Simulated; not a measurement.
# Geometry relaxation, with input and output: Sc

The run: geometry relaxation of Sc (Im-3m, 1 atom in the cell). Method and program: DFT r2SCAN, scalar-relativistic, plane waves, PAW, no spin polarisation.

The structure was made by swapping elements on the sites of another compound; it need not be a known phase. It belongs to a series of runs on one base structure; here: Ti -> Sc on all its sites, cell and atoms relaxed. Figures and captions count atoms from 1; the log counts them from 0 in places.

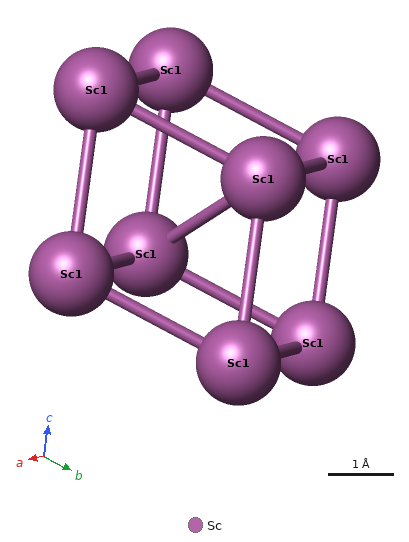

The input geometry (ball-and-stick view of the cell of the calculation, seen slightly off an axis; atoms are numbered from 1 in the order of the input). Near neighbours in the crystal (not all of them lie inside the picture): Sc has 8 Sc at 2.94 Å.

## Summary

| quantity | value |
| --- | --- |
| outcome | converged |
| space group (tolerance 0.01 Å) | Im-3m (229) |
| electrons treated | 11 |
| free energy | −2140.5007 eV |
| Fermi energy | 9.251 eV |
| gap on the k-point mesh | none (metallic) |
| pressure | 0.18 GPa |
| final volume | 24.99 Å³ |
| largest force (length of the vector) at the end | under 0.001 eV/Å |
| final cell | a = 3.190 Å, b = 3.190 Å, c = 3.190 Å, α = 109.47°, β = 109.47°, γ = 109.47° |
| hardware | 1 thread of Intel Xeon (Granite Rapids), 12 GiB of memory available, shared host |
| wall time | 5.2 s |
| peak memory | 0.41 GiB |

## The input
```yaml
crystal:
  lattice:
    - [-1.6958317694, 1.6958317694, 1.6958317694]
    - [1.6958317694, -1.6958317694, 1.6958317694]
    - [1.6958317694, 1.6958317694, -1.6958317694]
  atoms:
    - { symbol: Sc, position: [0.0, 0.0, 0.0] }
basis:
  ecutwfc: 500
kpoints:
  mp_grid: { grid: [8, 8, 8] }
hamiltonian:
  xc: r2scan
scf:
  occupations: { method: gaussian, width: 0.1 }
output:
  forces: true
  stress: true
  eigenvalues: true
relax:
  adjacent_minimum: "off"
  f_tol: 0.05
  max_steps: 60
  cell: { stress_tol: 0.5 }
```

Command:
```bash
dft run input.yaml --threads 1 --pin off --max-ram 2560MiB --backend cpu --events-out ev --progress --plain --runs-dir out
```

## The program's output
```
Engine: dft, x86_64-unknown-linux-gnu
Pseudopotentials: kind: paw
Pseudopotential: Sc, paw, valence charge 11, recommended cutoff 500 eV (meta_gga), Sc.paw
Functional definition: r2SCAN
  parameter k0 = 0.174
  parameter k1 = 0.065
  parameter a1 = 4.9479
  exchange = r2scan_x(k0 = k0, k1 = k1, a1 = a1)
  correlation = r2scan_c
Crystal: 1 atoms, lattice volume = 19.508 Å³
Basis set: ecut = 500 eV, 531 PW (Γ), exchange–correlation on 96×96×96 points (64 copies of the dense FFT grid, shifted against one another)
Bands: 10, of which v1, the nominal top of the filled ones, is band 6 counted from 1 (5 counted from 0)
Symmetry: 48 space group operations
Space group: Im-3m (ITA 229), of the structure as read, at distance tolerance 2.7e-5 Å
k-points: 29 of 512
Non-local potential: Sc, projectors of the file, l = 0: 3, l = 1: 2, l = 2: 3, l = 3: 1
PAW form: soft (Blöchl's): semilocal exchange-correlation on the pseudo side does not see the compensation charge
PAW frozen core: Sc, regenerated for the run's functional (the file was generated under x = pbe(κ = 0.804, μ = 0.2195149727645171), c = pbe(β = 0.06672455060314922))
PAW one-centre angular grid: Sc, 590 points (default); XC on 160 Gauss nodes
Initial density: superposition of atomic densities (neutral atoms: chi_scale 0, normalization atom), corrected by the library's trained network
Initial wavefunctions: pseudopotential atomic-orbital guess
Functional: x = r2scan, c = r2scan; τ floored in thin density (d = 2e-4 eV/Å³)
SCF iter   1: F=—  HF=-2140.155615 eV  |F-HF|=—  |Δ(HF+E_count)|=         —  Δρ=9.10e-3  dr2=1.00e-2  dr2_τ=8.34e-3  ethr=1.77e-3  ⟨swp⟩=4.4  Hψ=1532  notcnv=0
preconditioner: auto → none  [metal: Δε(μ)=0.064 eV  Ē_g=5.025 eV  σ=0.100 eV  W_gap=0.33  n_scr=0 (ndim 8)  ℏωp=14.6 eV  f_vac=0.000  D(μ)=2.40/eV (n_scr^D=42)]
SCF iter   2: F=—  HF=-2140.200682 eV  |F-HF|=—  |Δ(HF+E_count)|=   4.51e-2  Δρ=3.45e-3  dr2=8.32e-4  dr2_τ=2.39e-4  ethr=9.10e-5  ⟨swp⟩=2.1  Hψ=777  notcnv=0  defer=7
SCF iter   3: F=—  HF=-2140.201263 eV  |F-HF|=—  |Δ(HF+E_count)|=   5.82e-4  Δρ=1.57e-3  dr2=1.75e-4  dr2_τ=3.00e-5  ethr=7.57e-6  ⟨swp⟩=1.0  Hψ=283  notcnv=0  defer=7
SCF iter   4: F=—  HF=-2140.201443 eV  |F-HF|=—  |Δ(HF+E_count)|=   1.80e-4  Δρ=8.96e-5  dr2=1.06e-6  dr2_τ=2.29e-8  ethr=1.60e-6  ⟨swp⟩=2.6  Hψ=425  notcnv=0  defer=7
SCF iter   5: F=—  HF=-2140.201442 eV  |F-HF|=—  |Δ(HF+E_count)|=   1.51e-6  Δρ=1.79e-5  dr2=1.86e-8  dr2_τ=2.20e-9  ethr=9.67e-9  ⟨swp⟩=2.3  Hψ=404  notcnv=0  defer=7
SCF iter   6: F=-2140.201442 eV  HF=-2140.201442 eV  |F-HF|=2.24e-10  |Δ(HF+E_count)|=   1.12e-8  Δρ=1.23e-6  dr2=1.20e-10  dr2_τ=2.04e-11  ethr=1.69e-10  ⟨swp⟩=2.7  Hψ=967  notcnv=0
SCF 1 converged in 6 iterations: F = -2140.201442 eV  dr2 = 1.20e-10
  greatest PAW one-centre occupation: 0.998 electrons in one spin orbital (limit 2), on the Sc atom at site 0 (counted from 0), in its partial waves of l = 0
relax step   1: F+E_penalty+E_count = -2140.20144167 eV  Δ(F+E_penalty+E_count) = +0.000e0 eV  max|allowed force component| = 0.000e0 eV/Å  Δτ_max = 0.0000 Å  P = +20.449 GPa  Ω = 19.508 Å³  (6 SCF iters, dr2 threshold 1.00e-7 eV, accepted)
Crystal: 1 atoms, lattice volume = 22.502 Å³
Basis set: ecut = 500 eV, 603 PW (Γ), exchange–correlation on 96×96×96 points (64 copies of the dense FFT grid, shifted against one another)
Initial density: handed on by an earlier stage of this run
Initial wavefunctions: those handed on with the density
iter 1 solved again at ethr=5.59e-6 eV; its pass at ethr=3.10e-3 eV (dr2=6.15e-4 eV) is discarded
SCF iter   1: F=—  HF=-2140.238665 eV  |F-HF|=—  |Δ(HF+E_count)|=         —  Δρ=2.62e-3  dr2=6.25e-4  dr2_τ=1.43e-1  ethr=5.59e-6  ⟨swp⟩=1.5  Hψ=2009  notcnv=0
preconditioner: auto → none  [metal: Δε(μ)=0.080 eV  Ē_g=4.413 eV  σ=0.100 eV  W_gap=0.43  n_scr=0 (ndim 8)  ℏωp=13.6 eV  f_vac=0.000  D(μ)=1.94/eV (n_scr^D=18)]
SCF iter   2: F=—  HF=-2140.444995 eV  |F-HF|=—  |Δ(HF+E_count)|=   2.06e-1  Δρ=1.92e-3  dr2=6.27e-4  dr2_τ=3.57e-5  ethr=5.59e-6  ⟨swp⟩=2.1  Hψ=583  notcnv=0
SCF iter   3: F=—  HF=-2140.445409 eV  |F-HF|=—  |Δ(HF+E_count)|=   4.14e-4  Δρ=6.60e-4  dr2=6.47e-5  dr2_τ=1.26e-5  ethr=5.59e-6  ⟨swp⟩=2.3  Hψ=437  notcnv=0
SCF iter   4: F=—  HF=-2140.445512 eV  |F-HF|=—  |Δ(HF+E_count)|=   1.03e-4  Δρ=1.93e-4  dr2=6.82e-6  dr2_τ=2.49e-7  ethr=5.88e-7  ⟨swp⟩=2.4  Hψ=376  notcnv=0
SCF iter   5: F=—  HF=-2140.445521 eV  |F-HF|=—  |Δ(HF+E_count)|=   8.64e-6  Δρ=1.06e-4  dr2=1.12e-6  dr2_τ=2.12e-7  ethr=6.20e-8  ⟨swp⟩=2.1  Hψ=431  notcnv=0
SCF iter   6: F=—  HF=-2140.445521 eV  |F-HF|=—  |Δ(HF+E_count)|=   1.09e-7  Δρ=5.03e-5  dr2=2.68e-7  dr2_τ=4.73e-8  ethr=1.02e-8  ⟨swp⟩=2.2  Hψ=408  notcnv=0
SCF iter   7: F=-2140.445521 eV  HF=-2140.445521 eV  |F-HF|=5.51e-9  |Δ(HF+E_count)|=   3.19e-8  Δρ=1.82e-5  dr2=3.59e-8  dr2_τ=6.22e-9  ethr=9.09e-10  ⟨swp⟩=4.9  Hψ=1261  notcnv=0
SCF 2 converged in 7 iterations: F = -2140.445521 eV  dr2 = 3.59e-8
relax step   2: F+E_penalty+E_count = -2140.44552067 eV  Δ(F+E_penalty+E_count) = -2.441e-1 eV  max|allowed force component| = 0.000e0 eV/Å  Δτ_max = 0.0000 Å  P = +7.046 GPa  Ω = 22.502 Å³  energy of the carried Pulay correction = -1.939e-3 eV  (7 SCF iters, dr2 threshold 1.00e-7 eV, accepted)
Crystal: 1 atoms, lattice volume = 24.472 Å³
Basis set: ecut = 500 eV, 627 PW (Γ), exchange–correlation on 96×96×96 points (64 copies of the dense FFT grid, shifted against one another)
iter 1 solved again at ethr=1.98e-6 eV; its pass at ethr=3.10e-3 eV (dr2=2.18e-4 eV) is discarded
SCF iter   1: F=—  HF=-2140.414727 eV  |F-HF|=—  |Δ(HF+E_count)|=         —  Δρ=1.42e-3  dr2=2.21e-4  dr2_τ=4.65e-2  ethr=1.98e-6  ⟨swp⟩=1.4  Hψ=1956  notcnv=0
preconditioner: auto → none  [insulator: Δε(μ)=0.108 eV  Ē_g=4.137 eV  σ=0.100 eV  W_gap=0.55  n_scr=0 (ndim 8)  ℏωp=13.0 eV  f_vac=0.000  D(μ)=2.05/eV (n_scr^D=18)  ε∞_Penn≈10.9]
SCF iter   2: F=—  HF=-2140.493958 eV  |F-HF|=—  |Δ(HF+E_count)|=   7.92e-2  Δρ=9.71e-4  dr2=1.56e-4  dr2_τ=1.03e-5  ethr=1.98e-6  ⟨swp⟩=2.3  Hψ=591  notcnv=0
SCF iter   3: F=—  HF=-2140.494098 eV  |F-HF|=—  |Δ(HF+E_count)|=   1.40e-4  Δρ=3.93e-4  dr2=2.54e-5  dr2_τ=3.42e-6  ethr=1.42e-6  ⟨swp⟩=2.8  Hψ=453  notcnv=0
SCF iter   4: F=—  HF=-2140.494138 eV  |F-HF|=—  |Δ(HF+E_count)|=   3.96e-5  Δρ=1.36e-4  dr2=5.05e-6  dr2_τ=3.62e-7  ethr=2.31e-7  ⟨swp⟩=2.3  Hψ=370  notcnv=0
SCF iter   5: F=—  HF=-2140.494138 eV  |F-HF|=—  |Δ(HF+E_count)|=   5.59e-7  Δρ=3.97e-5  dr2=1.82e-7  dr2_τ=2.06e-8  ethr=4.59e-8  ⟨swp⟩=2.2  Hψ=443  notcnv=0
SCF iter   6: F=-2140.494138 eV  HF=-2140.494138 eV  |F-HF|=2.60e-9  |Δ(HF+E_count)|=   9.25e-9  Δρ=9.62e-6  dr2=1.16e-8  dr2_τ=1.60e-9  ethr=9.09e-10  ⟨swp⟩=4.9  Hψ=1264  notcnv=0
SCF 3 converged in 6 iterations: F = -2140.494138 eV  dr2 = 1.16e-8
relax step   3: F+E_penalty+E_count = -2140.49413751 eV  Δ(F+E_penalty+E_count) = -4.862e-2 eV  max|allowed force component| = 0.000e0 eV/Å  Δτ_max = 0.0000 Å  P = +1.352 GPa  Ω = 24.472 Å³  energy of the carried Pulay correction = -3.072e-3 eV  (6 SCF iters, dr2 threshold 1.00e-7 eV, accepted)
Crystal: 1 atoms, lattice volume = 24.992 Å³
iter 1 solved again at ethr=1.41e-7 eV; its pass at ethr=3.10e-3 eV (dr2=1.55e-5 eV) is discarded
SCF iter   1: F=—  HF=-2140.490507 eV  |F-HF|=—  |Δ(HF+E_count)|=         —  Δρ=3.45e-4  dr2=1.32e-5  dr2_τ=2.78e-3  ethr=1.41e-7  ⟨swp⟩=2.0  Hψ=2029  notcnv=0
preconditioner: auto → none  [insulator: Δε(μ)=0.108 eV  Ē_g=4.078 eV  σ=0.100 eV  W_gap=0.54  n_scr=0 (ndim 8)  ℏωp=12.9 eV  f_vac=0.000  D(μ)=2.12/eV (n_scr^D=18)  ε∞_Penn≈11.0]
SCF iter   2: F=—  HF=-2140.496226 eV  |F-HF|=—  |Δ(HF+E_count)|=   5.72e-3  Δρ=2.39e-4  dr2=9.96e-6  dr2_τ=7.13e-7  ethr=1.20e-7  ⟨swp⟩=2.5  Hψ=477  notcnv=0
SCF iter   3: F=—  HF=-2140.496234 eV  |F-HF|=—  |Δ(HF+E_count)|=   8.71e-6  Δρ=1.14e-4  dr2=2.22e-6  dr2_τ=2.10e-7  ethr=9.05e-8  ⟨swp⟩=1.4  Hψ=314  notcnv=0
SCF iter   4: F=-2140.496237 eV  HF=-2140.496237 eV  |F-HF|=1.44e-9  |Δ(HF+E_count)|=   2.83e-6  Δρ=1.07e-5  dr2=3.01e-8  dr2_τ=9.95e-10  ethr=9.09e-10  ⟨swp⟩=3.0  Hψ=1038  notcnv=0
SCF 4 converged in 4 iterations: F = -2140.496237 eV  dr2 = 3.01e-8
relax step   4: F+E_penalty+E_count = -2140.49623718 eV  Δ(F+E_penalty+E_count) = -2.100e-3 eV  max|allowed force component| = 0.000e0 eV/Å  Δτ_max = 0.0000 Å  P = +0.135 GPa  Ω = 24.992 Å³  energy of the carried Pulay correction = -3.354e-3 eV  (4 SCF iters, dr2 threshold 1.00e-7 eV, accepted)
Initial wavefunctions: pseudopotential atomic-orbital guess (no wavefunctions were taken with the density)
iter 1 solved again at ethr=1.69e-7 eV; its pass at ethr=3.10e-3 eV (dr2=1.86e-5 eV) is discarded
SCF iter   1: F=—  HF=-2140.500668 eV  |F-HF|=—  |Δ(HF+E_count)|=         —  Δρ=8.10e-4  dr2=1.96e-5  dr2_τ=1.63e-4  ethr=1.69e-7  ⟨swp⟩=2.0  Hψ=2203  notcnv=0
preconditioner: auto → none  [insulator: Δε(μ)=0.109 eV  Ē_g=4.081 eV  σ=0.100 eV  W_gap=0.55  n_scr=0 (ndim 8)  ℏωp=12.9 eV  f_vac=0.000  D(μ)=2.12/eV (n_scr^D=18)  ε∞_Penn≈10.9]
SCF iter   2: F=—  HF=-2140.500698 eV  |F-HF|=—  |Δ(HF+E_count)|=   2.99e-5  Δρ=4.04e-4  dr2=5.03e-6  dr2_τ=6.48e-6  ethr=1.69e-7  ⟨swp⟩=2.7  Hψ=455  notcnv=0
SCF iter   3: F=—  HF=-2140.500705 eV  |F-HF|=—  |Δ(HF+E_count)|=   6.71e-6  Δρ=5.93e-5  dr2=7.99e-7  dr2_τ=7.11e-8  ethr=4.57e-8  ⟨swp⟩=2.6  Hψ=425  notcnv=0
SCF iter   4: F=—  HF=-2140.500704 eV  |F-HF|=—  |Δ(HF+E_count)|=   6.72e-7  Δρ=8.64e-6  dr2=7.30e-9  dr2_τ=3.59e-9  ethr=7.27e-9  ⟨swp⟩=2.4  Hψ=447  notcnv=0
SCF iter   5: F=-2140.500704 eV  HF=-2140.500704 eV  |F-HF|=1.15e-9  |Δ(HF+E_count)|=   1.50e-8  Δρ=8.04e-7  dr2=2.02e-10  dr2_τ=1.51e-10  ethr=9.09e-12  ⟨swp⟩=4.0  Hψ=900  notcnv=0
SCF 5 converged in 5 iterations: F = -2140.500704 eV  dr2 = 2.02e-10
relax step   5: F+E_penalty+E_count = -2140.50070438 eV  Δ(F+E_penalty+E_count) = -4.467e-3 eV  max|allowed force component| = 0.000e0 eV/Å  Δτ_max = 0.0000 Å  P = +0.178 GPa  Ω = 24.992 Å³  stress off target by 1.78e-1 GPa  SCF on the basis re-selected at this cell (its energy is not comparable with the rows above)  (5 SCF iters)
```

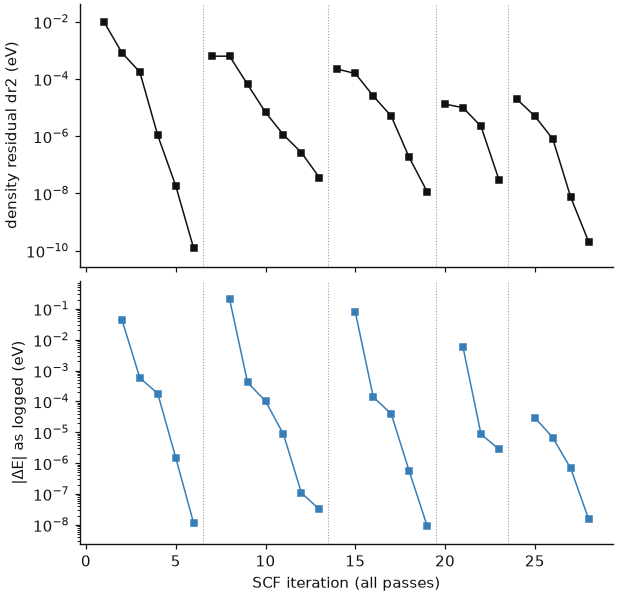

Convergence of the self-consistent field: density residual dr2 and size of the energy change against the SCF iteration. The dotted lines part the SCF passes of the relaxation: geometry steps, rejected trials and re-solves on a re-selected basis. The 5 passes take 4 to 7 iterations each, 28 in all.

```
basis re-selected at this cell: Δ(F+E_penalty+E_count) = -4.467e-3 eV, ΔP = +0.043 GPa vs the last step (what re-selecting the basis moved, of the pressure what is left beyond the Pulay correction that the steps carried, after the strain that the cell walked since its last selection, with what the two solves' SCF thresholds leave and, on support functions, any second-order correction that the steps lacked; it is no measure of the basis error at this ecutwfc). This SCF's stress stands 1.78e-1 GPa from its target on what of the cell is left free (relax.cell.stress_tol is 5.00e-1 GPa) and its largest allowed force component is 0.00e0 eV/Å (relax.f_tol is 5.00e-2 eV/Å): within both
SCF converged after 5 iterations
Free energy (F): -2140.500704 eV
Harris-Foulkes:  -2140.500704 eV  (|F-HF|=1.15e-9)
Internal energy: -2140.490120 eV  (E = F + TS)
E sigma→0 (E₀):  -2140.495412 eV
Entropy (-TS):   -0.010585 eV (-10.585 meV/atom)
Fermi energy:    9.250847 eV
--- Per-component energies (eV) ---
  E_band       = -182.625978
  E_kinetic    = 259.655118
  E_local      = -843.356632  (includes V_loc(G=0)·N_el)
  E_nonlocal   = 81.581952
  E_hartree    = 286.171162
  E_xc         = -99.812790
  E_vxc        = -140.981315  (∫ρ·V_xc dr)
  E_paw        = -963.809285  (= ΣΔE_a)
  E_vpaw       = -121.122279  (= ΣTr[D̂ρ^β])
  E_aug_tail   = 0.000005  (compensation charges beyond the density's cutoff)
  E_vtau       = 9.255261  (kinetic-family band-sum trace: ∫τ·v_τ [+ j·A + Jᵃ·Aᵃ] dr)
  E_ewald      = -860.681158
  E_core_change = -0.238492  (= ΣΔE_core)
  E_smearing   = -0.010585  (= −TS)
  E_closure    = -0.000000  (closes the sum)
  Σ components = -2140.500704   (vs F -2140.500704, Δ=0.00e0)
--- Forces (eV/Å), atoms counted from 1 ---
  atom   1  Sc    -0.00000000     0.00000000     0.00000000
  max |Σ_I F_I| component: 2.88e-32 eV/Å
--- Stress (GPa, compression-positive) ---
        0.177927       0.000000       0.000000
        0.000000       0.177927       0.000000
        0.000000       0.000000       0.177927
  P = ⅓ Tr σ = 0.1779 GPa (1.779 kbar)
--- Band table (eV; the first three rows and the last of 29) ---
  k-point 0: bands = ["-42.5676", "-19.9824", "-19.9824", "-19.9824", "3.6872", "10.9276", "10.9276", "10.9276", "12.2426", "12.2426"]
  k-point 1: bands = ["-42.5588", "-20.0400", "-20.0002", "-19.9827", "4.1125", "10.7195", "10.8004", "11.2304", "12.0505", "12.2563"]
  k-point 2: bands = ["-42.5373", "-20.1766", "-20.0430", "-19.9834", "5.2732", "10.2012", "10.2617", "12.0362", "12.0541", "12.3308"]
  k-point 28: bands = ["-42.4638", "-20.2448", "-20.2448", "-20.2448", "7.9487", "7.9487", "13.3178", "13.3178", "13.3178", "15.6615"]
--- Relaxed structure (4 steps of the walk, 4 accepted, 1 SCFs on fresh bases) ---
  F+E_penalty+E_count = -2140.50070438 eV   max|allowed force component| = 0.000e0 eV/Å   (the final SCF, on the basis selected at the relaxed cell)
  cell:  # Å, volume = 24.9916 Å³
    - [-1.8418098833028262, 1.8418098833028262, 1.8418098833028262]
    - [1.8418098833028262, -1.8418098833028262, 1.8418098833028262]
    - [1.8418098833028262, 1.8418098833028262, -1.8418098833028262]
  atoms:
    - { symbol: Sc, position: [0.0, 0.0, 0.0] }
```

## Trajectory as extended XYZ (Å, eV, eV/Å), 5 frames, from step=1 to step=5
```
1
Lattice="-1.6958 1.6958 1.6958 1.6958 -1.6958 1.6958 1.6958 1.6958 -1.6958" Properties=species:S:1:pos:R:3:forces:R:3 step=1 energy=-2140.20144 pressure_GPa=20.45
Sc    0.0000    0.0000    0.0000    0.0000   0.0000   0.0000
1
Lattice="-1.7785 1.7785 1.7785 1.7785 -1.7785 1.7785 1.7785 1.7785 -1.7785" Properties=species:S:1:pos:R:3:forces:R:3 step=2 energy=-2140.44552 pressure_GPa=7.05
Sc    0.0000    0.0000    0.0000    0.0000   0.0000   0.0000
1
Lattice="-1.8290 1.8290 1.8290 1.8290 -1.8290 1.8290 1.8290 1.8290 -1.8290" Properties=species:S:1:pos:R:3:forces:R:3 step=3 energy=-2140.49414 pressure_GPa=1.35
Sc    0.0000    0.0000    0.0000    0.0000   0.0000   0.0000
1
Lattice="-1.8418 1.8418 1.8418 1.8418 -1.8418 1.8418 1.8418 1.8418 -1.8418" Properties=species:S:1:pos:R:3:forces:R:3 step=4 energy=-2140.49624 pressure_GPa=0.14
Sc    0.0000    0.0000    0.0000    0.0000   0.0000   0.0000
1
Lattice="-1.8418 1.8418 1.8418 1.8418 -1.8418 1.8418 1.8418 1.8418 -1.8418" Properties=species:S:1:pos:R:3:forces:R:3 step=5 energy=-2140.50070 pressure_GPa=0.18
Sc    0.0000    0.0000    0.0000    0.0000   0.0000   0.0000
```

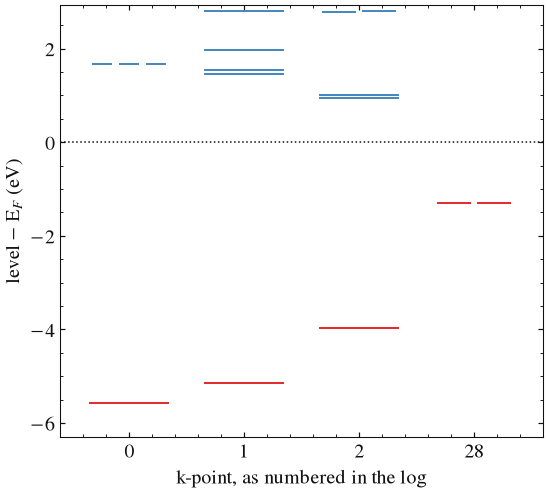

Kohn–Sham levels near the Fermi level (dotted) at the few k-points that the log prints; levels within 0.02 eV of each other stand side by side. The system is metallic on the full mesh.
